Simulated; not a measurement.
# Pt₁₂S: geometry relaxation (part 1 of 2)

The run: geometry relaxation of Pt₁₂S (slab, 13 atoms in the cell). Method and program: DFT PBE, scalar-relativistic, plane waves, PAW, PAW set soft_1, no spin polarisation.

The structure derives from an entry of the Crystallography Open Database. The input holds or restrains some coordinates. Forces given for the steps count only the free coordinates.

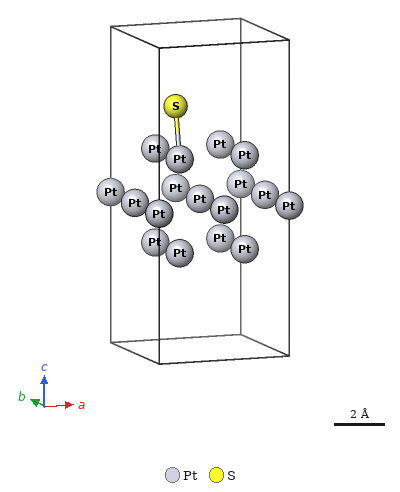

Fig. 1: The structure as given in the input (ball-and-stick view of the cell of the calculation, with the vacuum cut short, seen slightly off an axis). An atom can appear more than once, as a periodic image.

**The input**
```yaml
crystal:
  lattice:
    - [5.6143281323, 0.0, 0.0]
    - [0.0, 5.6143281323, 0.0]
    - [0.0, 0.0, 19.3513792169]
  atoms:
    - { symbol: Pt, position: [0.25, 0.25, 0.206703613] }
    - { symbol: Pt, position: [0.25, 0.75, 0.206703613] }
    - { symbol: Pt, position: [0.75, 0.25, 0.206703613] }
    - { symbol: Pt, position: [0.75, 0.75, 0.206703613] }
    - { symbol: Pt, position: [0.0, 0.0, 0.3062504943] }
    - { symbol: Pt, position: [0.0, 0.5, 0.3062504943] }
    - { symbol: Pt, position: [0.5, 0.0, 0.3062504943] }
    - { symbol: Pt, position: [0.5, 0.5, 0.3062504943] }
    - { symbol: Pt, position: [0.25, 0.25, 0.4057271127] }
    - { symbol: Pt, position: [0.25, 0.75, 0.4057271127] }
    - { symbol: Pt, position: [0.75, 0.25, 0.4057271127] }
    - { symbol: Pt, position: [0.75, 0.75, 0.4057271127] }
    - { symbol: S, position: [0.25, 0.3333333333, 0.514285006] }
basis:
  ecutwfc: 420
kpoints:
  mp_grid: { grid: [5, 5, 1] }
hamiltonian:
  xc: pbe
  pseudopotentials: { kind: paw, paw: { folder: soft_1 } }
scf:
  occupations: { method: gaussian, width: 0.1 }
output:
  forces: true
  eigenvalues: true
relax:
  adjacent_minimum: "off"
  f_tol: 0.025
  max_steps: 16
  constraints:
    - { sites: [0, 1, 2, 3, 4, 5, 6, 7, 8, 9, 10, 11] }
    - { sites: [12], fix: xy }
efield:
  axis: 3
  dipole_correction: true
  ramp_width: 0.04
```

Command:
```bash
dft run input.yaml --threads 8 --pin off --max-ram 22528MiB --backend cpu --events-out ev --progress --plain --runs-dir out
```

**Output**
```
Engine: dft, aarch64-unknown-linux-gnu
Pseudopotentials: kind: paw
Pseudopotential: Pt, paw, valence charge 18, recommended cutoff 420 eV (normal), [file]
Pseudopotential: S, paw, valence charge 6, recommended cutoff 420 eV (normal), [file]
Functional definition: PBE
  parameter kappa = 0.804
  parameter beta = 0.06672455060314922
  exchange = pbe_x(kappa = kappa, mu = beta*pi^2/3)
  correlation = pbe_c(beta = beta)
Crystal: 13 atoms, lattice volume = 609.969 Å³
Basis set: ecut = 420 eV, 11901 PW (Γ), exchange–correlation on 80×80×270 points (8 copies of the dense FFT grid, shifted against one another)
Bands: 134, of which v1, the nominal top of the filled ones, is band 111 counted from 1 (110 counted from 0)
Symmetry: 2 space group operations
Space group: Pm (ITA 6), of the structure as read, at distance tolerance 8.5e-5 Å
k-points: 9 of 25 (time reversal used)
Non-local potential: Pt, projectors of the file, l = 0: 3, l = 1: 2, l = 2: 2, l = 3: 1
Non-local potential: S, projectors of the file, l = 0: 2, l = 1: 2, l = 2: 1
PAW form: soft (Blöchl's): semilocal exchange-correlation on the pseudo side does not see the compensation charge
PAW one-centre angular grid: Pt, 590 points (default); XC on 64 Gauss nodes
PAW one-centre angular grid: S, 110 points (default); XC on 64 Gauss nodes
Initial density: superposition of atomic densities (neutral atoms: chi_scale 0, normalization atom)
Initial wavefunctions: pseudopotential atomic-orbital guess
Functional: x = pbe(κ = 0.804, μ = 0.2195149727645171), c = pbe(β = 0.06672455060314922)
SCF iter   1: F=—  HF=-151196.418541 eV  |F-HF|=—  |Δ(HF+E_count)|=         —  Δρ=5.45e-2  dr2=2.85e1  ethr=3.10e-3  p=-0.000 e·Å  D=-3.59e-6 V/Å  ΔV_dip=0.00 eV  dr2_dipole=1.33e0  V_vac-E_F(+/−)=4.73/4.73 eV  ⟨swp⟩=8.1  Hψ=5260  notcnv=0  defer=22
efield: sawtooth ramp at fractional position 0.8405 (placed from the atoms, in the widest stretch of the axis that holds none; the zero of the levels goes with the place), width 0.0400; the density the first Hamiltonian is built on has a dipole p = -0.000 e·Å; the dipole correction subtracts the counter field D = -3.59e-6 V/Å, which shifts the + side's vacuum level by +0.00 eV against the − side's; the planar-averaged density in the ramp window peaks in size at 7.6e-6 e/Å³
preconditioner: auto → LDOS  [metal: Δε(μ)=0.007 eV  Ē_g=6.746 eV  σ=0.100 eV  W_gap=0.04  n_scr=122 (ndim 8)  ℏωp=16.9 eV  f_vac=0.586  D(μ)=20.08/eV (n_scr^D=130)  β→1.0]
SCF iter   2: F=—  HF=-151195.249816 eV  |F-HF|=—  |Δ(HF+E_count)|=    1.17e0  Δρ=4.85e-2  dr2=2.53e1  ethr=3.10e-3  p=0.003 e·Å  D=7.74e-4 V/Å  ΔV_dip=-0.01 eV  dr2_dipole=4.50e0  V_vac-E_F(+/−)=6.03/6.05 eV  ⟨swp⟩=3.0  Hψ=3103  notcnv=0  defer=111
SCF iter   3: F=—  HF=-151191.664255 eV  |F-HF|=—  |Δ(HF+E_count)|=    3.59e0  Δρ=1.06e-2  dr2=2.08e0  ethr=3.10e-3  p=0.051 e·Å  D=1.51e-2 V/Å  ΔV_dip=-0.29 eV  dr2_dipole=4.20e-1  V_vac-E_F(+/−)=5.43/5.72 eV  ⟨swp⟩=2.0  Hψ=2332  notcnv=0  defer=112
SCF iter   4: F=—  HF=-151191.540728 eV  |F-HF|=—  |Δ(HF+E_count)|=   1.24e-1  Δρ=5.42e-3  dr2=5.33e-1  ethr=9.38e-4  p=0.008 e·Å  D=2.31e-3 V/Å  ΔV_dip=-0.04 eV  dr2_dipole=2.48e-2  V_vac-E_F(+/−)=5.57/5.62 eV  ⟨swp⟩=2.0  Hψ=1518  notcnv=0  defer=112
SCF iter   5: F=—  HF=-151191.497681 eV  |F-HF|=—  |Δ(HF+E_count)|=   4.30e-2  Δρ=2.36e-3  dr2=8.67e-2  ethr=2.40e-4  p=0.001 e·Å  D=1.79e-4 V/Å  ΔV_dip=-0.00 eV  dr2_dipole=6.54e-3  V_vac-E_F(+/−)=5.68/5.68 eV  ⟨swp⟩=1.9  Hψ=1496  notcnv=0  defer=112
SCF iter   6: F=—  HF=-151191.494833 eV  |F-HF|=—  |Δ(HF+E_count)|=   2.85e-3  Δρ=1.38e-3  dr2=3.86e-2  ethr=3.91e-5  p=-0.007 e·Å  D=-2.04e-3 V/Å  ΔV_dip=0.04 eV  dr2_dipole=5.03e-3  V_vac-E_F(+/−)=5.69/5.65 eV  ⟨swp⟩=2.2  Hψ=1644  notcnv=0  defer=112
SCF iter   7: F=—  HF=-151191.492643 eV  |F-HF|=—  |Δ(HF+E_count)|=   2.19e-3  Δρ=4.20e-4  dr2=2.17e-3  ethr=1.74e-5  p=-0.008 e·Å  D=-2.47e-3 V/Å  ΔV_dip=0.05 eV  dr2_dipole=3.38e-7  V_vac-E_F(+/−)=5.69/5.64 eV  ⟨swp⟩=1.8  Hψ=1324  notcnv=0  defer=112
SCF iter   8: F=—  HF=-151191.492531 eV  |F-HF|=—  |Δ(HF+E_count)|=   1.12e-4  Δρ=2.39e-4  dr2=6.98e-4  ethr=9.79e-7  p=-0.009 e·Å  D=-2.67e-3 V/Å  ΔV_dip=0.05 eV  dr2_dipole=1.59e-5  V_vac-E_F(+/−)=5.69/5.64 eV  ⟨swp⟩=2.0  Hψ=1686  notcnv=0  defer=112
SCF iter   9: F=—  HF=-151191.492532 eV  |F-HF|=—  |Δ(HF+E_count)|=   1.48e-6  Δρ=1.39e-4  dr2=3.19e-4  ethr=3.15e-7  p=-0.009 e·Å  D=-2.67e-3 V/Å  ΔV_dip=0.05 eV  dr2_dipole=2.94e-6  V_vac-E_F(+/−)=5.69/5.64 eV  ⟨swp⟩=2.1  Hψ=1413  notcnv=0  defer=112
SCF iter  10: F=—  HF=-151191.492524 eV  |F-HF|=—  |Δ(HF+E_count)|=   8.52e-6  Δρ=7.20e-5  dr2=7.77e-5  ethr=1.44e-7  p=-0.009 e·Å  D=-2.61e-3 V/Å  ΔV_dip=0.05 eV  dr2_dipole=1.10e-7  V_vac-E_F(+/−)=5.69/5.64 eV  ⟨swp⟩=1.1  Hψ=1095  notcnv=0  defer=112
SCF iter  11: F=-151191.492520 eV  HF=-151191.492525 eV  |F-HF|=4.97e-6  |Δ(HF+E_count)|=   1.13e-6  Δρ=2.79e-5  dr2=9.89e-6  ethr=7.04e-9  p=-0.009 e·Å  D=-2.58e-3 V/Å  ΔV_dip=0.05 eV  dr2_dipole=1.59e-8  V_vac-E_F(+/−)=5.69/5.64 eV  ⟨swp⟩=16.9  Hψ=6336  notcnv=0
SCF 1 converged in 11 iterations: F = -151191.492520 eV  dr2 = 9.89e-6
  greatest PAW one-centre occupation: 1.000 electrons in one spin orbital (limit 2), on the Pt atom at site 8 (counted from 0), in its partial waves of l = 0
relax step   1: F+E_penalty+E_count = -151191.49252014 eV  Δ(F+E_penalty+E_count) = +0.000e0 eV  max|allowed force component| = 2.797e-1 eV/Å  Δτ_max = 0.0000 Å  (11 SCF iters, dr2 threshold 1.56e-5 eV, accepted)
Initial density: handed on by an earlier stage of this run
Initial wavefunctions: those handed on with the density
iter 1 solved again at ethr=9.74e-6 eV; its pass at ethr=3.10e-3 eV (dr2=2.16e-2 eV) is discarded
SCF iter   1: F=—  HF=-151191.495718 eV  |F-HF|=—  |Δ(HF+E_count)|=         —  Δρ=7.65e-4  dr2=2.15e-2  ethr=9.74e-6  p=-0.009 e·Å  D=-2.58e-3 V/Å  ΔV_dip=0.05 eV  dr2_dipole=7.59e-3  V_vac-E_F(+/−)=5.69/5.64 eV  ⟨swp⟩=2.0  Hψ=3094  notcnv=0  defer=58
efield: sawtooth ramp at fractional position 0.8405 (handed on by an earlier solve), width 0.0400; the density the first Hamiltonian is built on has a dipole p = -0.009 e·Å; the dipole correction subtracts the counter field D = -2.58e-3 V/Å, which shifts the + side's vacuum level by +0.05 eV against the − side's; the planar-averaged density in the ramp window peaks in size at 8.0e-6 e/Å³
preconditioner: auto → LDOS  [metal: Δε(μ)=0.028 eV  Ē_g=6.926 eV  σ=0.100 eV  W_gap=0.16  n_scr=122 (ndim 8)  ℏωp=16.9 eV  f_vac=0.586  D(μ)=30.31/eV (n_scr^D=286)  β→1.0]
SCF iter   2: F=—  HF=-151191.495092 eV  |F-HF|=—  |Δ(HF+E_count)|=   6.26e-4  Δρ=2.69e-4  dr2=2.07e-3  ethr=9.70e-6  p=-0.005 e·Å  D=-1.58e-3 V/Å  ΔV_dip=0.03 eV  dr2_dipole=5.81e-4  V_vac-E_F(+/−)=5.67/5.64 eV  ⟨swp⟩=1.4  Hψ=1098  notcnv=0  defer=58
SCF iter   3: F=—  HF=-151191.494834 eV  |F-HF|=—  |Δ(HF+E_count)|=   2.58e-4  Δρ=2.19e-4  dr2=5.05e-4  ethr=9.30e-7  p=-0.005 e·Å  D=-1.49e-3 V/Å  ΔV_dip=0.03 eV  dr2_dipole=2.31e-5  V_vac-E_F(+/−)=5.67/5.64 eV  ⟨swp⟩=2.8  Hψ=2005  notcnv=0  defer=58
SCF iter   4: F=—  HF=-151191.494720 eV  |F-HF|=—  |Δ(HF+E_count)|=   1.14e-4  Δρ=6.05e-5  dr2=8.29e-5  ethr=2.27e-7  p=-0.005 e·Å  D=-1.34e-3 V/Å  ΔV_dip=0.03 eV  dr2_dipole=5.74e-7  V_vac-E_F(+/−)=5.67/5.64 eV  ⟨swp⟩=3.0  Hψ=2160  notcnv=0  defer=58
SCF iter   5: F=—  HF=-151191.494712 eV  |F-HF|=—  |Δ(HF+E_count)|=   7.49e-6  Δρ=4.03e-5  dr2=2.67e-5  ethr=3.73e-8  p=-0.005 e·Å  D=-1.34e-3 V/Å  ΔV_dip=0.03 eV  dr2_dipole=7.28e-10  V_vac-E_F(+/−)=5.67/5.64 eV  ⟨swp⟩=2.6  Hψ=1716  notcnv=0  defer=58
SCF iter   6: F=—  HF=-151191.494710 eV  |F-HF|=—  |Δ(HF+E_count)|=   2.41e-6  Δρ=2.36e-5  dr2=9.35e-6  ethr=1.20e-8  p=-0.005 e·Å  D=-1.34e-3 V/Å  ΔV_dip=0.03 eV  dr2_dipole=9.23e-8  V_vac-E_F(+/−)=5.67/5.64 eV  ⟨swp⟩=1.4  Hψ=1227  notcnv=0  defer=58
SCF iter   7: F=-151191.494710 eV  HF=-151191.494710 eV  |F-HF|=3.96e-8  |Δ(HF+E_count)|=   7.12e-7  Δρ=8.81e-6  dr2=1.42e-6  ethr=2.20e-9  p=-0.004 e·Å  D=-1.33e-3 V/Å  ΔV_dip=0.03 eV  dr2_dipole=5.23e-10  V_vac-E_F(+/−)=5.67/5.64 eV  ⟨swp⟩=12.6  Hψ=5060  notcnv=0
SCF 2 converged in 7 iterations: F = -151191.494710 eV  dr2 = 1.42e-6
relax step   2: F+E_penalty+E_count = -151191.49471049 eV  Δ(F+E_penalty+E_count) = -2.190e-3 eV  max|allowed force component| = 4.815e-3 eV/Å  Δτ_max = 0.0152 Å  (7 SCF iters, dr2 threshold 4.89e-6 eV, accepted)
iter 1 solved again at ethr=6.29e-10 eV; its pass at ethr=3.10e-3 eV (dr2=1.40e-6 eV) is discarded
SCF iter   1: F=—  HF=-151191.494660 eV  |F-HF|=—  |Δ(HF+E_count)|=         —  Δρ=8.78e-6  dr2=1.40e-6  ethr=6.29e-10  p=-0.004 e·Å  D=-1.33e-3 V/Å  ΔV_dip=0.03 eV  dr2_dipole=3.49e-10  V_vac-E_F(+/−)=5.67/5.64 eV  ⟨swp⟩=1.1  Hψ=2863  notcnv=0
efield: sawtooth ramp at fractional position 0.8405 (handed on by an earlier solve), width 0.0400; the density the first Hamiltonian is built on has a dipole p = -0.004 e·Å; the dipole correction subtracts the counter field D = -1.33e-3 V/Å, which shifts the + side's vacuum level by +0.03 eV against the − side's; the planar-averaged density in the ramp window peaks in size at 8.0e-6 e/Å³
preconditioner: auto → LDOS  [metal: Δε(μ)=0.029 eV  Ē_g=6.923 eV  σ=0.100 eV  W_gap=0.16  n_scr=122 (ndim 8)  ℏωp=16.9 eV  f_vac=0.586  D(μ)=30.25/eV (n_scr^D=286)  β→1.0]
SCF iter   2: F=—  HF=-151191.494712 eV  |F-HF|=—  |Δ(HF+E_count)|=   5.18e-5  Δρ=7.43e-6  dr2=6.22e-7  ethr=6.29e-10  p=-0.004 e·Å  D=-1.32e-3 V/Å  ΔV_dip=0.03 eV  dr2_dipole=8.53e-9  V_vac-E_F(+/−)=5.67/5.64 eV  ⟨swp⟩=2.0  Hψ=1652  notcnv=0
SCF iter   3: F=—  HF=-151191.494712 eV  |F-HF|=—  |Δ(HF+E_count)|=   2.85e-8  Δρ=4.74e-6  dr2=5.01e-7  ethr=2.80e-10  p=-0.004 e·Å  D=-1.32e-3 V/Å  ΔV_dip=0.03 eV  dr2_dipole=3.11e-10  V_vac-E_F(+/−)=5.67/5.64 eV  ⟨swp⟩=2.0  Hψ=1892  notcnv=0
SCF iter   4: F=-151191.494712 eV  HF=-151191.494712 eV  |F-HF|=2.86e-8  |Δ(HF+E_count)|=   5.59e-8  Δρ=1.76e-6  dr2=2.99e-8  ethr=4.50e-11  p=-0.004 e·Å  D=-1.32e-3 V/Å  ΔV_dip=0.03 eV  dr2_dipole=2.70e-10  V_vac-E_F(+/−)=5.67/5.64 eV  ⟨swp⟩=8.9  Hψ=5165  notcnv=0
SCF 3 converged in 4 iterations: F = -151191.494712 eV  dr2 = 2.99e-8
relax step   3: F+E_penalty+E_count = -151191.49471164 eV  Δ(F+E_penalty+E_count) = -1.147e-6 eV  max|allowed force component| = 4.648e-3 eV/Å  Δτ_max = 0.0000 Å  (4 SCF iters, accepted)
```

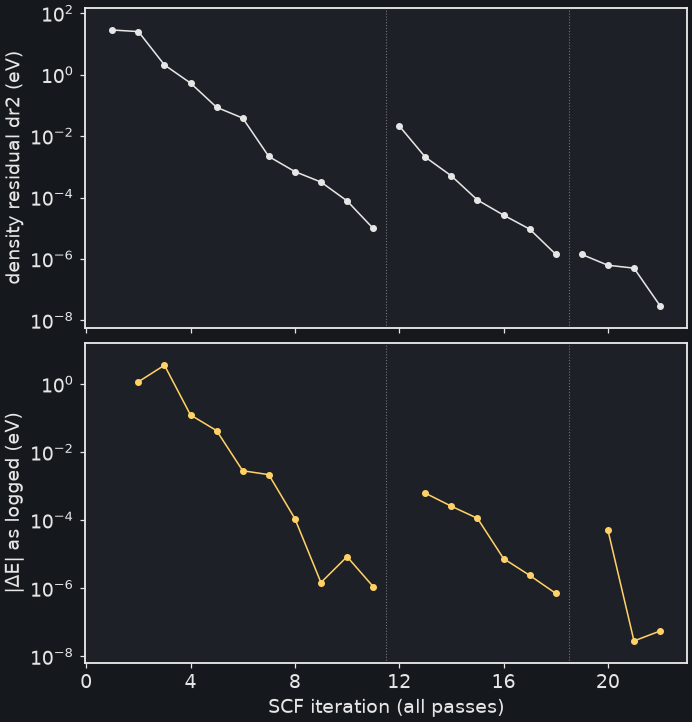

Fig. 2: Convergence of the self-consistent field: density residual dr2 and size of the energy change against the SCF iteration. The dotted lines part the SCF passes of the relaxation: geometry steps, rejected trials and re-solves on a re-selected basis. The passes take 11, 7 and 4 iterations.

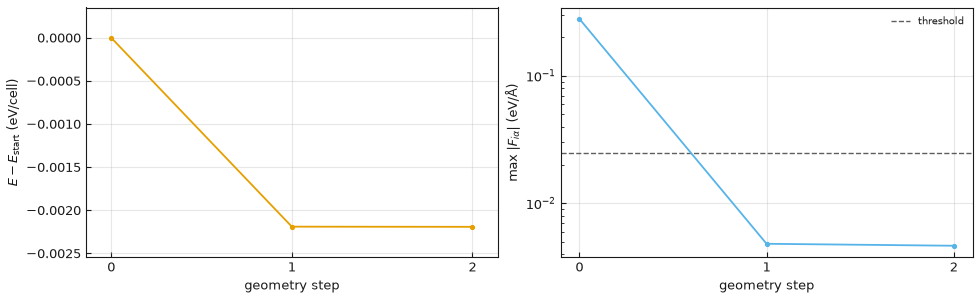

Fig. 3: Progress of the restrained relaxation, step by step (the first geometry is step 0 here and step 1 in the log).

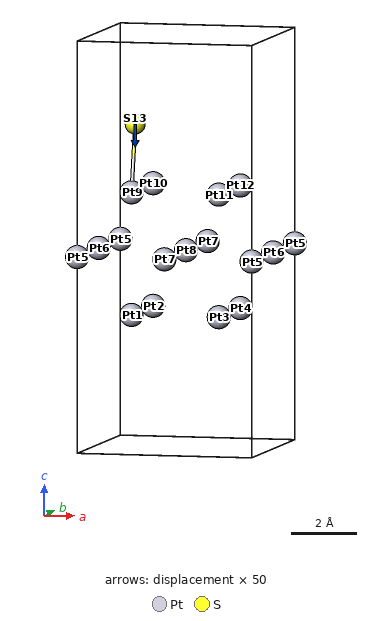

Fig. 4: The starting structure with the displacements as blue arrows, magnified 50 times (ball-and-stick view of the cell of the calculation, with the vacuum cut short, seen slightly off an axis). The atom that moves furthest is S13 (0.015 Å). Pt stays in place. The cell stays as it was. Among the contacts that change: Pt9–S13 2.152 → 2.137 Å. Over 2 geometry steps the energy falls by 2.2 meV per cell of the calculation. Largest force component: 0.28 eV/Å at the start, 0.0046 eV/Å at the end. (Atoms are counted from 1 in the order of the input.)

```
SCF converged after 4 iterations
Free energy (F): -151191.494712 eV
Harris-Foulkes:  -151191.494712 eV  (|F-HF|=2.86e-8)
Internal energy: -151191.343460 eV  (E = F + TS)
E sigma→0 (E₀):  -151191.419086 eV
Entropy (-TS):   -0.151252 eV (-11.635 meV/atom)
Fermi energy:    3.302437 eV
Dipole field:    D = -0.001303 V/Å  (p = -0.004393 e·Å, saw-weighted, corrected)
Work function:   Φ+ = 5.6659 eV   Φ− = 5.6407 eV
Levels:          The Fermi level and band energies are counted from a zero that moves with the ramp; work functions are not
--- Per-component energies (eV) ---
  E_band       = -5800.549748
  E_kinetic    = 7251.639286
  E_local      = -238070.378898  (includes V_loc(G=0)·N_el)
  E_nonlocal   = 2482.524460
  E_hartree    = 114837.037878
  E_xc         = -2861.557913
  E_vxc        = -3317.846586  (∫ρ·V_xc dr)
  E_paw        = -114414.798863  (= ΣΔE_a)
  E_vpaw       = -3820.265438  (= ΣTr[D̂ρ^β])
  E_aug_tail   = 0.014009  (compensation charges beyond the density's cutoff)
  E_efield     = 0.000003  (sawtooth field / dipole correction)
  E_vefield    = -0.272437  (∫n·V_field dr)
  E_ewald      = 79584.176578
  E_smearing   = -0.151252  (= −TS)
  E_closure    = 0.000000  (closes the sum)
  Σ components = -151191.494712   (vs F -151191.494712, Δ=0.00e0)
```

Timing: the PBE relaxation behind this (13 atoms in its input) took 64 s on 8 threads of Arm Neoverse N1, with a peak memory of 3.1 GiB. The host was shared, and the program was a development build.
